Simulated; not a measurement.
# The substitutional impurity K_Mg in MgO (Fm-3m) at charge +1, part 2 of 2

Aim: the structure, spin and electronic states of K_Mg in MgO (Fm-3m) with charge +1. The model is a cell of 54 host atoms with 1 Mg taken out and 1 K put in.

Plane-wave PAW DFT, r2SCAN; relaxation and single points of a defect supercell at fixed charge in a uniform background.

So far: Set-up; Relaxing the atoms, r2SCAN.

**2. Relaxing the atoms, r2SCAN (continued)**

Level of this step: plane-wave PAW DFT, r2SCAN; relaxation of all atoms of a defect supercell at fixed charge in a uniform background; PAW set soft_1.

Relaxation path:

| step | energy less that of the first step (eV) | largest force component (eV/Å) |
| --- | --- | --- |
| 1 | 0.0000 | 4.4391 |
| 2 | -2.5455 | 1.7658 |
| 3 | -3.0382 | 0.6220 |
| 4 | -3.1359 | 0.0847 |
| 5 | -3.1375 | 0.0715 |
| 6 | -3.1359 | 0.0575 |
| 7 | -3.1407 | 0.0090 |

Relaxation step 6 was tried and not accepted.

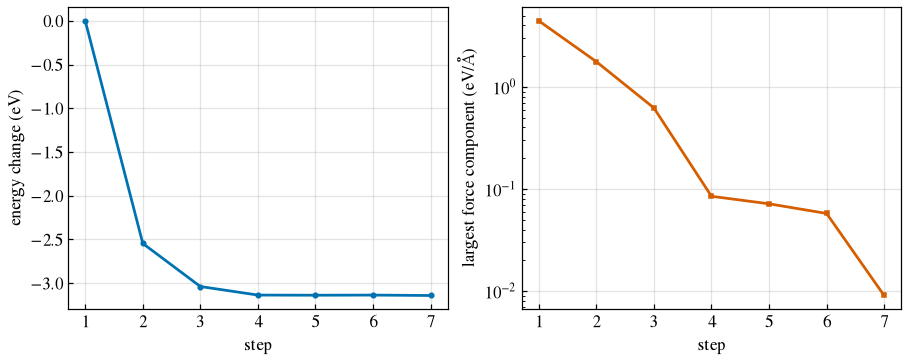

Energy and largest force along the relaxation.

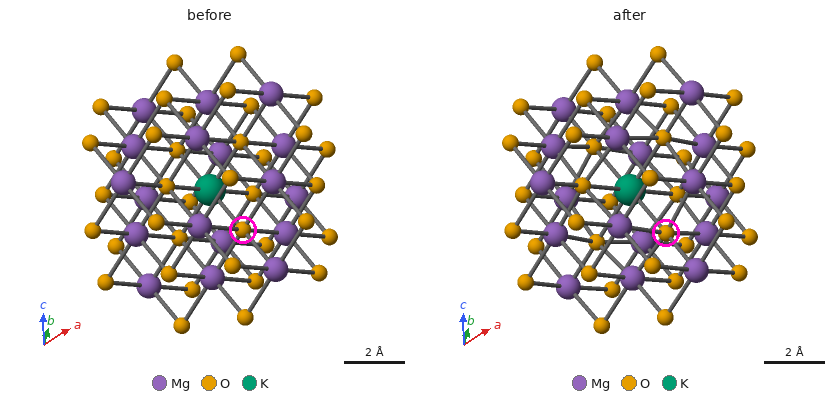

Before and after: the atoms that start within 5 Å of the centre. O44, which moves most, is ringed if it is among them.

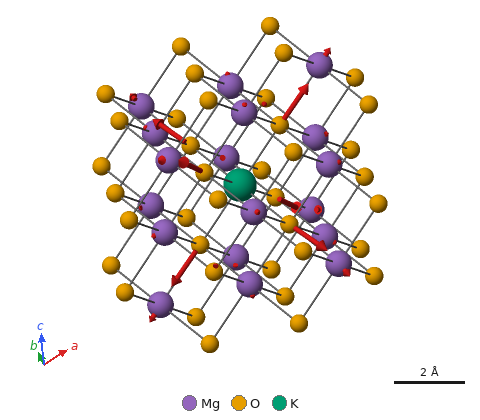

Displacements in the relaxation from the typed sites near the centre, exaggerated, the mean shift taken out; the longest in the cell stands for 0.20 Å.

The atoms that moved most (Å, from the sites as typed, ahead of the random displacement, the mean shift of all atoms taken out):

| atom | dx | dy | dz | length |
| --- | --- | --- | --- | --- |
| O44 | -0.195 | 0.010 | 0.010 | 0.195 |
| O34 | 0.194 | -0.010 | -0.010 | 0.195 |
| O50 | -0.010 | -0.010 | 0.194 | 0.195 |
| O46 | -0.010 | 0.194 | -0.010 | 0.195 |
| O32 | 0.010 | -0.194 | 0.010 | 0.195 |
| O28 | 0.010 | 0.010 | -0.194 | 0.195 |
| Mg7 | -0.042 | -0.005 | -0.005 | 0.043 |
| Mg11 | 0.005 | 0.042 | 0.005 | 0.043 |

The largest force component ends at 0.0090 eV/Å, within the tolerance of 0.02 eV/Å. The energy fell by 3.14 eV, counted from the randomly displaced start.

Neighbours of K51 at the end:

| atom | distance (Å) |
| --- | --- |
| O32 | 2.298 |
| O50 | 2.298 |
| O46 | 2.298 |
| O28 | 2.298 |
| O44 | 2.298 |
| O34 | 2.298 |
| Mg47 | 2.989 |
| Mg37 | 2.989 |
| Mg13 | 2.989 |
| Mg35 | 2.989 |
| Mg21 | 2.989 |
| Mg9 | 2.989 |
| Mg15 | 2.992 |
| Mg49 | 2.992 |
| Mg33 | 2.992 |
| Mg53 | 2.993 |

**3. Levels and charges at this geometry**

The relaxed structure is kept and the sampling changed to a 2×2×2 shifted mesh. This run also reports how far each state near the gap is spread.

The sampling is now a 2×2×2 shifted mesh.

qp1.point/input.yaml

```yaml
crystal:
  checkpoint: "../qp1.relax_smeared.run"
  host: checkpoint
total_charge: 1
basis:
  ecutwfc: 500
  xc_grid: 2
hamiltonian:
  xc: r2scan
  pseudopotentials: { kind: paw, paw: { folder: soft_1 } }
kpoints:
  mp_grid: { grid: [2, 2, 2], shift: [0.5, 0.5, 0.5] }
scf:
  occupations: { method: fermi_dirac, width: 0.01 }
  max_iter: 80
output:
  forces: true
  eigenvalues: true
  charged_corrections:
    epsilon: 3.24
    static_epsilon: 10.37
    defect_position: [0.666667, 0.666667, 0.333333]
  eigenstates: { localisation: true }
  populations: true
  band_densities: [{ bands: [v1, v1] }, { bands: [c1, c1] }]
  write_density: true
  write_potential: true
  volumetric_format: npy
checkpoint:
  read: "../qp1.relax_smeared.run"
  write: "../qp1.point.run"
  compress: false
  write_wavefunctions: false
  write_every: 100000
```

On the command line:

```console
$ dft run input.yaml --threads 4 --pin off --max-ram 7536MiB --backend cpu --events-out ev --progress --plain --runs-dir out
```

Numbers of over 12 decimals in the logs are rounded to 6 here.

Log:

```text
[...]
crystal.checkpoint: the structure is that of <dir>, a `relax` run, at its step 7: its result, under r2scan at a charge of 1 e; 54 atoms read, 0 with a starting moment; crystal.structure_sha256 for this input is
[...]
Crystal: 54 atoms, lattice volume = 502.776 Å³
Basis set: ecut = 500 eV, 12675 PW (Γ), exchange–correlation on 144×144×144 points (8 copies of the dense FFT grid, shifted against one another)
Bands: 269, of which v1, the nominal top of the filled ones, is band 215 counted from 1 (214 counted from 0)
Symmetry: 1 space group operations
[...]
k-points: 4 of 8 (time reversal used)
[...]
Stability of the state it starts from, as read at its close in the unpolarized treatment: not read negative (Ritz values of 1 − χ₀K, real part plus size of imaginary part, from 1.0 to 1.1, by its mixing steps under no symmetry)
[...]
SCF iter  12: F=-67070.562225 eV  HF=-67070.562225 eV  |F-HF|=2.13e-8  |Δ(HF+E_count)|=   4.16e-9  Δρ=3.69e-6  dr2=5.38e-8  dr2_τ=6.02e-9  ethr=2.33e-11  ⟨swp⟩=8.5  Hψ=5852  notcnv=0
SCF 1 converged in 12 iterations: F = -67070.562225 eV  dr2 = 5.38e-8
[...]
SCF converged after 12 iterations
Free energy (F): -67070.562225 eV
[...]
Internal energy: -67070.549366 eV  (E = F + TS)
E sigma→0 (E₀):  -67070.555795 eV
Entropy (-TS):   -0.012859 eV (-0.238 meV/atom)
Fermi energy:    7.655481 eV
[...]
--- Forces (eV/Å), atoms counted from 1 ---
  atom   1  Mg    -0.03070855    -0.03146442     0.06050793
  atom   2  O     -0.00654117    -0.00705553    -0.02721314
  [... 6 atoms left out ...]
  atom   9  Mg    -0.04191438     0.04154039    -0.00050262
  [... 3 atoms left out ...]
  atom  13  Mg    -0.04261389    -0.00032100     0.04217102
  [... 14 atoms left out ...]
  atom  28  O     -0.02807568    -0.02695809     0.09137287
  [... 3 atoms left out ...]
  atom  32  O     -0.02628569     0.09185448    -0.02680509
  [... 1 atom left out ...]
  atom  34  O     -0.09440543     0.02719784     0.02823463
  [... 9 atoms left out ...]
  atom  44  O      0.09468080    -0.02650036    -0.02569138
  [... 1 atom left out ...]
  atom  46  O      0.02630060    -0.09177030     0.02760760
  atom  47  Mg     0.00144770     0.04366947    -0.04406495
  [... 2 atoms left out ...]
  atom  50  O      0.02585077     0.02620912    -0.09279397
  atom  51  K      0.00031287     0.00041545    -0.00041809
  [... 3 atoms left out ...]
  max |Σ_I F_I| component: 9.96e-3 eV/Å
--- Charged-cell corrections in eV (Makov–Payne, q = +1.000 e, ε = 3.240 of the electrons, 10.370 with the ions) ---
[...]
E_corr1          = +0.807157  (monopole, q²α_M/2εL)
  F Makov-Payne    = n/a  (the rows are of the electrons' constant alone; dft place-levels tells what screens the charge)
[...]
--- Band table (eV) ---
[...]
[... further k-points left out ...]
--- Löwdin populations: 54 sites ---
  site symbol       q [e]
     0     Mg      8.4273
     1      O      7.3772
  [... 6 atoms left out ...]
     8     Mg      8.4232
  [... 3 atoms left out ...]
    12     Mg      8.4233
  [... 14 atoms left out ...]
    27      O      7.3205
  [... 3 atoms left out ...]
    31      O      7.3204
  [... 1 atom left out ...]
    33      O      7.3205
  [... 9 atoms left out ...]
    43      O      7.3205
  [... 1 atom left out ...]
    45      O      7.3204
    46     Mg      8.4232
  [... 2 atoms left out ...]
    49      O      7.3204
    50      K      8.1826
  [... 3 atoms left out ...]
  spilling = 0.008305 (of n_electrons = 430.000000)
--- Band densities, each state counted as filled ---
  window                                       electrons  max residual (eV)  cut levels
  bands: [v1, v1]                               2.000000             7.9e-5           1
  bands: [c1, c1]                               2.000000             7.9e-5           1
```

The job ended after 77 s (4 threads of Arm Neoverse V1, shared host; peak memory 3.4 GiB; 5 min of CPU time).

Under r2SCAN at a 2×2×2 shifted mesh the largest force component on this structure is 0.09 eV/Å.

States next to the filling edge at the first k-point, on the run's own zero (eigenstates.tsv). The participation number counts the atoms that a state is spread over, of 54; bands count from 0.

| spin | band | energy (eV) | occupation | participation | largest share on | share |
| --- | --- | --- | --- | --- | --- | --- |
| both | 208 | 7.277 | 2.00 | 21.2 | O32 | 0.06 |
| both | 209 | 7.399 | 2.00 | 28.8 | O34 | 0.05 |
| both | 210 | 7.399 | 2.00 | 28.8 | O28 | 0.05 |
| both | 211 | 7.442 | 2.00 | 19.2 | O34 | 0.08 |
| both | 212 | 7.465 | 2.00 | 21.3 | O50 | 0.10 |
| both | 213 | 7.465 | 2.00 | 21.3 | O32 | 0.08 |
| both | 214 | 7.761 | 0.00 | 22.4 | O34 | 0.09 |
| both | 215 | 7.761 | 0.00 | 22.4 | O28 | 0.09 |
| both | 216 | 14.071 | 0.00 | 53.2 | O26 | 0.02 |
| both | 217 | 15.977 | 0.00 | 52.2 | O8 | 0.02 |
| both | 218 | 16.511 | 0.00 | 44.4 | K51 | 0.05 |

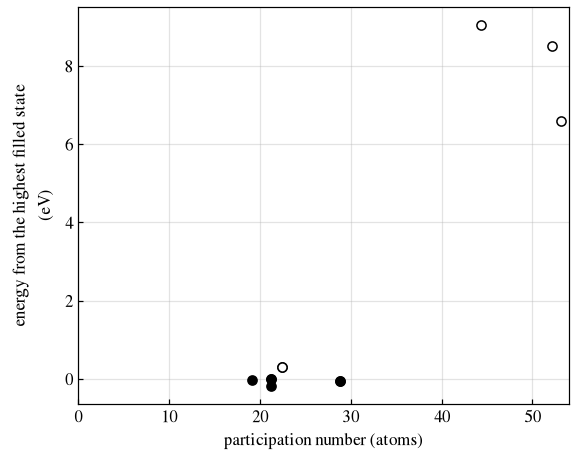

States next to the filling edge at the first k-point: energy against spread. Filled marks are occupied, open marks empty.

Löwdin populations of the atoms near the centre, and their excess over far atoms of the same element, which can also hold differences between inequivalent host sites (the log counts sites from 0):

| atom | distance from the centre (Å) | electrons | excess |
| --- | --- | --- | --- |
| K51 | 0.00 | 8.183 | - |
| O46 | 2.30 | 7.320 | -0.067 |
| O44 | 2.30 | 7.321 | -0.067 |
| O50 | 2.30 | 7.320 | -0.067 |
| O28 | 2.30 | 7.320 | -0.067 |
| O34 | 2.30 | 7.320 | -0.067 |
| O32 | 2.30 | 7.320 | -0.067 |
| Mg9 | 2.99 | 8.423 | -0.006 |

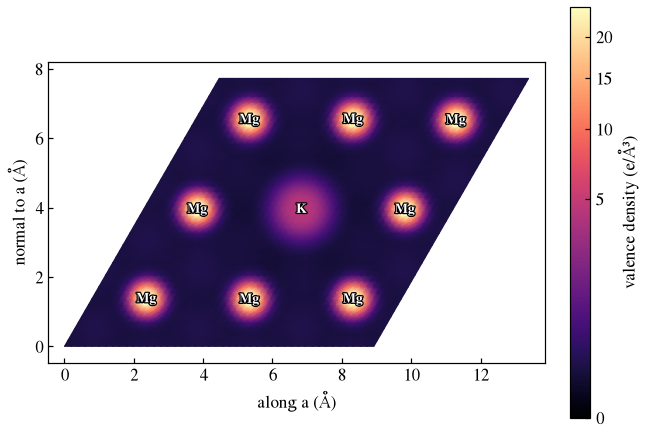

Valence density in the ac plane at fractional y = 0.667, through the centre, with atoms of Mg and K within 0.45 Å of it. It is the smooth field of the valence electrons, not physical close to the nuclei. The colour scale is stretched toward low values.

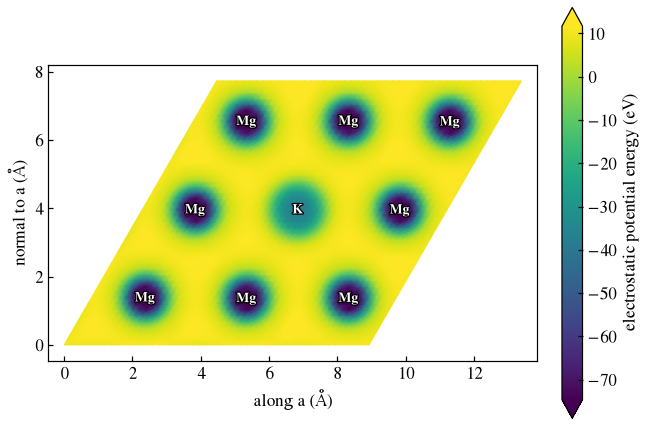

Electrostatic potential energy in the ac plane at fractional y = 0.667, through the centre, with atoms of Mg and K within 0.45 Å of it. With pseudopotentials it is smooth inside the atoms' cores, unlike the true potential.

From the caveats of place-levels on the r2SCAN run of this state at a 2×2×2 shifted mesh, each cut to its opening words:

- charge +1: how wide its charge is, is not read beside other atoms or cores, and a band state would take no correction
- charge +1: its alignment with the host at atomic sites is doubtful: the cell is too small to show whether the defect's potential has decayed: take a larger one

**4. Results**

| Property | Result |
| --- | --- |
| charge | +1 |
| total moment | none, the run has no spin polarisation |
| energy over the lowest state of this charge, uncorrected | 0.14 eV |
| energy gained in the first finished relaxation of this state as set up | 3.14 eV, from the randomly displaced start |
| largest displacement from the ideal sites | 0.20 Å |
| neighbours of K51 | O 2.30, O 2.30, O 2.30, O 2.30, O 2.30, O 2.30 Å |
| move of K51 off its site | 0.00 Å |
| states at the filling edge | filled in part |

In words: At charge +1 the cell relaxes by 3.14 eV from its start (a figure that depends in part on that start) in its first finished relaxation; after the last one (r2SCAN) atoms stand up to 0.20 Å from the ideal sites. place-levels (r2SCAN) holds charge +1 at 2 μB (lowest) and 0 μB (0.08 eV over the lowest), and puts (+1/0) at 0.00 eV (with band filling) above the valence top, with a gap of 5.68 eV. Another run of this charge, with another spin or start, lies 0.14 eV lower under r2SCAN at a 2×2×2 shifted mesh, a margin that sampling or further relaxation can turn. The energy fell by 3.141 eV from the randomly displaced start; against the sites as typed, O44 ends farthest off, by 0.20 Å, once the mean shift is taken out. Under r2SCAN at a 2×2×2 shifted mesh, some levels at the filling edge are filled in part, under a smearing of 0.01 eV. Fixed occupations did not converge here, and a width of 0.01 eV did. Limits: the images are only 8.9 Å apart; r2SCAN makes the gap too small and tends to spread out bound carriers.

[Logs are printed without paths, hosts, clocks, repeated set-up lines and the standing remarks that a program may print on its own settings, such as how far it seeks lower states.]

[Hosts, paths, dates, database ids (printed as entryN), source tags and the programs' standing remarks are cut or masked in the printed files.]

[A defect's name tells the site on which it was built; relaxed atoms can leave that site.]

[For some hosts the program warned that the k-mesh of the response run may be too coarse for force constants and the static dielectric constant; such warnings are not shown here.]
